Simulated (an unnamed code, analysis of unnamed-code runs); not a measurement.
# V_P (+1) in a 250-atom cell of AlP (F-43m)

One charge state (+1) of a vacancy in AlP (F-43m), run in a cell of 250 host atoms with 1 P taken out.

Main program and level: unnamed code; plane-wave PAW DFT, LDA; relaxation and single points of a defect supercell at fixed charge in a uniform background.

### Step 1. The structure

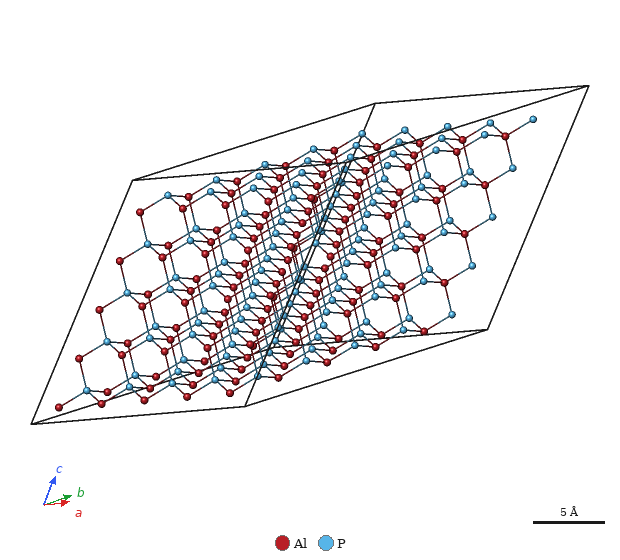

Start, viewed from a free direction; aluminium red, phosphorus blue.

The cell holds 249 atoms: 125 Al and 124 P. Its edges and angles: a = 19.211 Å, b = 19.211 Å, c = 19.211 Å, α = 60.0°, β = 60.0°, γ = 60.0°. It derives from AlP (space group F-43m). Nearest the centre at fractional (0.250, 0.650, 0.450): Al86 at 2.35 Å, Al94 at 2.35 Å, Al85 at 2.35 Å, Al134 at 2.35 Å, P46 at 3.84 Å, P95 at 3.84 Å, P38 at 3.84 Å, P36 at 3.84 Å. The cell carries charge +1.

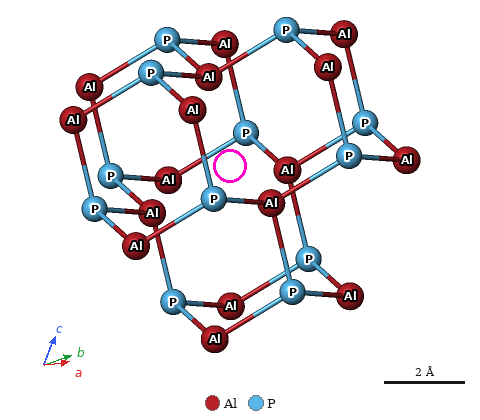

The atoms within 5 Å of the centre. A ring marks the centre wherever it is empty.

The host's dielectric constants go in as inputs: 8.28 for the electrons alone, 10.40 with the ions, computed on the host (DFPT, PBEsol, on the LDA cell), and a cell off the functional's own equilibrium shifts the ionic part.

The cell's shortest repeat is 19.2 Å.

### Step 2. Geometry, LDA

Random displacements of about 0.05 Å break the site symmetry at the start, so that the relaxation can reach a distorted minimum if there is one. Forces are taken at the zone centre alone. The cell holds 1 electron fewer than the neutral one, with a uniform background that keeps it neutral on the whole.

qp1.relax_smeared/input.yaml

```yaml
crystal:
  lattice:
    - [0.0, 2.71687459, 2.71687459]
    - [2.71687459, 0.0, 2.71687459]
    - [2.71687459, 2.71687459, 0.0]
  atoms:
    - { symbol: Al, position: [0.0, 0.0, 0.0] }
    - { symbol: P, position: [0.25, 0.25, 0.25] }
  supercell: [5, 5, 5]
  defects: [{ vacancy: 85 }]
total_charge: 1
basis:
  ecutwfc: 420
  xc_grid: 2
hamiltonian:
  xc: lda
kpoints:
  mp_grid: { grid: [1, 1, 1] }
scf:
  occupations: { method: fermi_dirac, width: 0.01 }
  max_iter: 80
output:
  forces: true
  charged_corrections: { epsilon: 8.28, static_epsilon: 10.4 }
relax:
  f_tol: 0.01
  max_steps: 80
  random_displacement: { amplitude: 0.05, seed: 7 }
checkpoint:
  write: "../qp1.relax_smeared.run"
  compress: false
  write_wavefunctions: true
  write_every: 100000
```

Run with:

```sh
$ dft run input.yaml --threads 4 --pin off --max-ram 18841MiB --backend cpu --events-out ev --progress --plain --runs-dir out
```

Numbers of over 12 decimals in the logs are rounded to 6 here.

The program printed:

```text
[... repeated set-up lines and file paths are left out, and long positions are rounded to six places ...]
Engine: dft, aarch64-unknown-linux-gnu
Pseudopotentials: kind: paw
Pseudopotential: Al, paw, valence charge 3, recommended cutoff 420 eV (normal), Al.paw
Pseudopotential: P, paw, valence charge 5, recommended cutoff 420 eV (normal), P.paw
Functional definition: SPW92
  exchange = slater_x
  correlation = pw_c
Crystal: 249 atoms, lattice volume = 5013.590 Å³
Basis set: ecut = 420 eV, 98069 PW (Γ), exchange–correlation on 270×270×270 points (8 copies of the dense FFT grid, shifted against one another)
Bands: 746, of which v1, the nominal top of the filled ones, is band 497 counted from 1 (496 counted from 0)
Symmetry: 1 space group operations
k-points: 1
Non-local potential: Al, projectors of the file, l = 0: 2, l = 1: 2, l = 2: 1
Non-local potential: P, projectors of the file, l = 0: 2, l = 1: 2, l = 2: 2
PAW form: soft (Blöchl's): semilocal exchange-correlation on the pseudo side does not see the compensation charge
PAW frozen core: Al, regenerated for the run's functional, and the local potential with it (the file was generated under x = pbe(κ = 0.804, μ = 0.219515), c = pbe(β = 0.066725))
PAW frozen core: P, regenerated for the run's functional, and the local potential with it (the file was generated under x = pbe(κ = 0.804, μ = 0.219515), c = pbe(β = 0.066725))
PAW one-centre angular grid: Al, 110 points (default); XC on 64 Gauss nodes
PAW one-centre angular grid: P, 110 points (default); XC on 64 Gauss nodes
Initial density: superposition of atomic densities (neutral atoms scaled as one to the charged cell's electrons: chi_scale 0, normalization atom), corrected by the library's trained network
Initial wavefunctions: pseudopotential atomic-orbital guess
Functional: x = slater, c = lda
SCF iter   1: F=—  HF=-154274.544792 eV  |F-HF|=—  |Δ(HF+E_count)|=         —  Δρ=3.94e-3  dr2=1.19e0  ethr=1.77e-3  ⟨swp⟩=8.0  Hψ=3995  notcnv=0  defer=171
preconditioner: auto → Resta (q_TF=auto, 2.083 Å⁻¹)  ε∞=4.8  [insulator: Δε(μ)=1.578 eV  Ē_g=8.449 eV  σ=0.010 eV  W_gap=1.00  n_scr=748 (ndim 8)  ℏωp=16.5 eV  f_vac=0.000  D(μ)=0.00/eV (n_scr^D=0)  ε∞_Penn≈4.8]
SCF iter   2: F=—  HF=-154274.296722 eV  |F-HF|=—  |Δ(HF+E_count)|=   2.48e-1  Δρ=2.23e-3  dr2=2.69e-1  ethr=1.20e-4  ⟨swp⟩=4.0  Hψ=1135  notcnv=0  defer=240
SCF iter   3: F=—  HF=-154274.223536 eV  |F-HF|=—  |Δ(HF+E_count)|=   7.32e-2  Δρ=4.00e-4  dr2=2.12e-2  ethr=2.71e-5  ⟨swp⟩=4.0  Hψ=919  notcnv=0  defer=240
SCF iter   4: F=—  HF=-154274.220007 eV  |F-HF|=—  |Δ(HF+E_count)|=   3.53e-3  Δρ=9.57e-5  dr2=8.52e-4  ethr=2.14e-6  ⟨swp⟩=4.0  Hψ=919  notcnv=0  defer=240
SCF iter   5: F=—  HF=-154274.222178 eV  |F-HF|=—  |Δ(HF+E_count)|=   2.17e-3  Δρ=2.54e-5  dr2=8.48e-5  ethr=8.57e-8  ⟨swp⟩=2.0  Hψ=1107  notcnv=0  defer=240
SCF iter   6: F=—  HF=-154274.222175 eV  |F-HF|=—  |Δ(HF+E_count)|=   2.68e-6  Δρ=6.55e-6  dr2=3.46e-6  ethr=8.53e-9  ⟨swp⟩=3.0  Hψ=1004  notcnv=0  defer=240
SCF iter   7: F=-154274.222174 eV  HF=-154274.222175 eV  |F-HF|=5.16e-7  |Δ(HF+E_count)|=   1.81e-7  Δρ=1.83e-6  dr2=6.13e-7  ethr=2.52e-10  ⟨swp⟩=4.0  Hψ=2042  notcnv=0
SCF 1 converged in 7 iterations: F = -154274.222174 eV  dr2 = 6.13e-7
  greatest PAW one-centre occupation: 0.778 electrons in one spin orbital (limit 2), on the P atom at site 45 (counted from 0), in its partial waves of l = 0
relax step   1: F+E_penalty+E_count = -154274.22217447 eV  Δ(F+E_penalty+E_count) = +0.000e0 eV  max|allowed force component| = 1.024e0 eV/Å  Δτ_max = 0.0000 Å  (7 SCF iters, dr2 threshold 2.50e-6 eV, accepted)
[... the SCF cycles and remarks between the steps are left out from here to the last step ...]
relax step   2: F+E_penalty+E_count = -154277.51206406 eV  Δ(F+E_penalty+E_count) = -3.290e0 eV  max|allowed force component| = 3.770e-1 eV/Å  Δτ_max = 0.0748 Å  (5 SCF iters, dr2 threshold 6.55e-5 eV, accepted)
relax step   3: F+E_penalty+E_count = -154277.91139364 eV  Δ(F+E_penalty+E_count) = -3.993e-1 eV  max|allowed force component| = 1.442e-2 eV/Å  Δτ_max = 0.0422 Å  (6 SCF iters, dr2 threshold 8.88e-6 eV, accepted)
relax step   4: F+E_penalty+E_count = -154277.91139394 eV  Δ(F+E_penalty+E_count) = -2.990e-7 eV  max|allowed force component| = 1.441e-2 eV/Å  Δτ_max = 0.0000 Å  (3 SCF iters, accepted)
SCF iter   1: F=—  HF=-154277.910032 eV  |F-HF|=—  |Δ(HF+E_count)|=         —  Δρ=1.16e-4  dr2=7.41e-4  ethr=1.37e-6  ⟨swp⟩=6.0  Hψ=2107  notcnv=0  defer=240
SCF iter   2: F=—  HF=-154277.909873 eV  |F-HF|=—  |Δ(HF+E_count)|=   1.58e-4  Δρ=6.21e-5  dr2=1.78e-4  ethr=7.46e-8  ⟨swp⟩=2.0  Hψ=1091  notcnv=0  defer=240
SCF iter   3: F=—  HF=-154277.909847 eV  |F-HF|=—  |Δ(HF+E_count)|=   2.58e-5  Δρ=1.06e-5  dr2=7.95e-6  ethr=1.79e-8  ⟨swp⟩=2.0  Hψ=878  notcnv=0  defer=240
SCF iter   4: F=—  HF=-154277.912133 eV  |F-HF|=—  |Δ(HF+E_count)|=   2.29e-3  Δρ=1.97e-6  dr2=6.31e-7  ethr=8.00e-10  ⟨swp⟩=3.0  Hψ=880  notcnv=0  defer=240
SCF iter   5: F=-154277.912133 eV  HF=-154277.912133 eV  |F-HF|=3.36e-8  |Δ(HF+E_count)|=   3.71e-8  Δρ=7.34e-7  dr2=6.20e-8  ethr=1.01e-11  ⟨swp⟩=5.0  Hψ=2137  notcnv=0
SCF 5 converged in 5 iterations: F = -154277.912133 eV  dr2 = 6.20e-8
relax step   5: F+E_penalty+E_count = -154277.91213252 eV  Δ(F+E_penalty+E_count) = -7.386e-4 eV  max|allowed force component| = 9.233e-3 eV/Å  Δτ_max = 0.0109 Å  (5 SCF iters, accepted)
NSCF: frozen V_eff on 1 k-points
the band table was solved once a step of the walk had ended and its energy, with any forces and stress, was formed, with the checks that follow a solve (3528 applications of the Hamiltonian). They found nothing against the state; [...]
SCF converged after 5 iterations
Free energy (F): -154277.912133 eV
Harris-Foulkes:  -154277.912133 eV  (|F-HF|=3.36e-8)
Internal energy: -154277.912133 eV  (E = F + TS)
E sigma→0 (E₀):  -154277.912133 eV
Fermi energy:    5.812940 eV
--- Per-component energies (eV) ---
  E_band       = 490.407436
  E_kinetic    = 11736.751392
  E_local      = -10499.297605  (includes V_loc(G=0)·N_el)
  E_nonlocal   = 5800.370835
  E_hartree    = 3131.474539
  E_xc         = -12542.015800
  E_vxc        = -11258.423551  (∫ρ·V_xc dr)
  E_paw        = -122407.753011  (= ΣΔE_a)
  E_vpaw       = -1551.942594  (= ΣTr[D̂ρ^β])
  E_aug_tail   = -0.000080  (compensation charges beyond the density's cutoff)
  E_ewald      = -29518.958554
  E_core_change = 21.516151  (= ΣΔE_core)
  E_smearing   = -0.000000  (= −TS)
  E_closure    = -0.000000  (closes the sum)
  E_deformation_potential = 12.237435  (in the stress; not in F)
  Σ components = -154277.912133   (vs F -154277.912133, Δ=0.00e0)
--- Forces (eV/Å), atoms counted from 1 ---
  atom   1  Al    -0.00274202    -0.00130765     0.00008160
  atom   2  P      0.00255913    -0.00238365     0.00144496
  [... 33 atoms left out ...]
  atom  36  P     -0.00253768     0.00213127     0.00328457
  [... 1 atom left out ...]
  atom  38  P     -0.00058450     0.00352063     0.00148995
  [... 7 atoms left out ...]
  atom  46  P      0.00352752     0.00125018    -0.00209050
  [... 38 atoms left out ...]
  atom  85  Al    -0.00643381    -0.00880382    -0.00747442
  atom  86  Al     0.00546799     0.00424266    -0.00323183
  atom  87  P     -0.00004851    -0.00185588    -0.00350021
  [... 5 atoms left out ...]
  atom  93  P      0.00126584    -0.00060406    -0.00406972
  atom  94  Al     0.00923321    -0.00659951     0.00536330
  atom  95  P     -0.00126170    -0.00090645    -0.00391234
  [... 38 atoms left out ...]
  atom 134  Al    -0.00305362     0.00388717     0.00745861
  [... 115 atoms left out ...]
  max |Σ_I F_I| component: 5.86e-6 eV/Å
--- Charged-cell corrections in eV (Makov–Payne, q = +1.000 e, ε = 10.400) ---
  F (periodic)     = -154277.912133  (uncorrected; the corrections below are reported, never added to it)
  E_corr1          = +0.116828  (monopole, q²α_M/2εL)
  F Makov-Payne    = -154277.795305  (F + E_corr1; no measured alignment; for a localised charge, not one spread in a band: unchecked)
  no potential alignment in this run, which stands beside a crystal: run the host's input off dft write-host-input, and read the two finished runs by dft place-levels (neither reads a slab, a wire or a sheet, whose cell leaves a vacuum)
--- Band table (eV) ---
  k-point 0: bands = ["-6.5981", "-6.1790", "-6.1786", "-6.1785", [... 738 left out ...] "10.3330", "10.3333", "10.3452", "10.3454"]
--- Relaxed structure (5 steps of the walk, 5 accepted, 0 SCFs on fresh bases) ---
  F+E_penalty+E_count = -154277.91213252 eV   max|allowed force component| = 9.233e-3 eV/Å
  atoms:
    - { symbol: Al, position: [-0.000112, 0.000114, 0.000123] }
    - { symbol: P, position: [0.050079, 0.050001, 0.050052] }
    [... 33 atoms left out ...]
    - { symbol: P, position: [0.051894, 0.650431, 0.450545] }
    [... 1 atom left out ...]
    - { symbol: P, position: [0.051811, 0.650487, 0.647459] }
    [... 7 atoms left out ...]
    - { symbol: P, position: [0.052040, 0.847320, 0.450458] }
    [... 38 atoms left out ...]
    - { symbol: Al, position: [0.201518, 0.601468, 0.401517] }
    - { symbol: Al, position: [0.201371, 0.601428, 0.596070] }
    - { symbol: P, position: [0.250563, 0.650467, 0.647414] }
    [... 5 atoms left out ...]
    - { symbol: P, position: [0.250543, 0.847321, 0.251922] }
    - { symbol: Al, position: [0.201661, 0.795573, 0.401527] }
    - { symbol: P, position: [0.250533, 0.847358, 0.450502] }
    [... 38 atoms left out ...]
    - { symbol: Al, position: [0.396131, 0.601344, 0.401354] }
    [... 115 atoms left out ...]
```

Run time: 9.5 min. Hardware: 4 threads of Arm Neoverse V1, shared host; peak memory 8.9 GiB.

The steps of the relaxation:

```csv
step,energy less that of the first step (eV),largest force component (eV/Å)
1,0.0000,1.0237
2,-3.2899,0.3770
3,-3.6892,0.0144
4,-3.6892,0.0144
5,-3.6900,0.0092
```

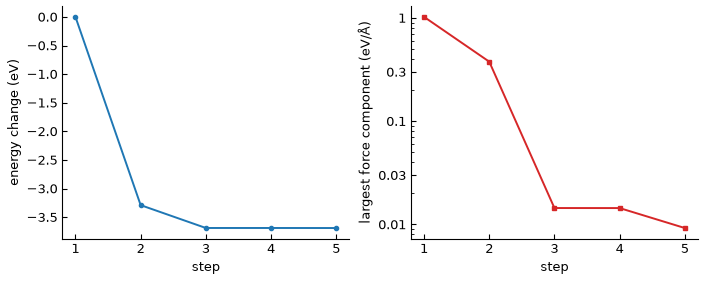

Energy and largest force along the relaxation.

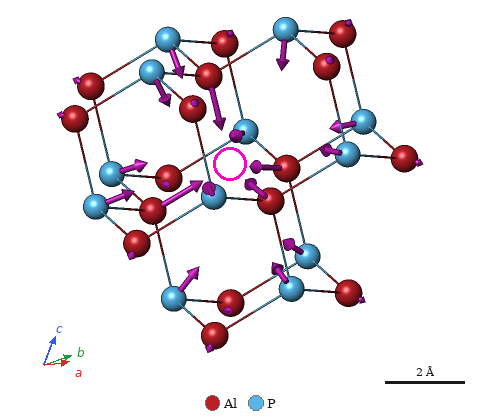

Displacements in the relaxation from the typed sites near the centre, exaggerated, the mean shift taken out; the longest in the cell stands for 0.07 Å. A ring marks the centre wherever it is empty.

The atoms that moved most (Å, from the sites as typed, ahead of the random displacement, the mean shift of all atoms taken out):

| atom | dx | dy | dz | length |
| --- | --- | --- | --- | --- |
| Al94 | -0.041 | 0.041 | -0.039 | 0.070 |
| Al85 | 0.039 | 0.039 | 0.039 | 0.067 |
| Al86 | -0.036 | -0.037 | 0.037 | 0.063 |
| Al134 | 0.035 | -0.037 | -0.036 | 0.062 |
| P46 | -0.032 | 0.031 | -0.010 | 0.046 |
| P78 | -0.012 | -0.031 | 0.031 | 0.046 |
| P93 | -0.012 | 0.031 | -0.030 | 0.045 |
| P87 | -0.031 | -0.030 | 0.013 | 0.045 |

The largest force component ends at 0.0092 eV/Å, within the tolerance of 0.01 eV/Å. The energy fell by 3.69 eV, counted from the randomly displaced start.

Neighbours of the ideal centre at the end:

| atom | distance (Å) |
| --- | --- |
| Al85 | 2.282 |
| Al94 | 2.283 |
| Al86 | 2.291 |
| Al134 | 2.292 |
| P36 | 3.797 |
| P84 | 3.797 |
| P46 | 3.797 |
| P76 | 3.797 |
| P93 | 3.798 |
| P78 | 3.799 |
| P125 | 3.800 |
| P38 | 3.800 |
| P133 | 3.801 |
| P95 | 3.801 |
| P87 | 3.802 |
| P135 | 3.803 |

(Part 1 of 2 ends here.)

[Logs are printed without paths, hosts, clocks, repeated set-up lines and the standing remarks that a program may print on its own settings, such as how far it seeks lower states.]

[Hosts, paths, dates, database ids (printed as entryN), source tags and the programs' standing remarks are cut or masked in the printed files.]

[A defect's name tells the site on which it was built; relaxed atoms can leave that site.]

[For some hosts the program warned that the k-mesh of the response run may be too coarse for force constants and the static dielectric constant; such warnings are not shown here.]
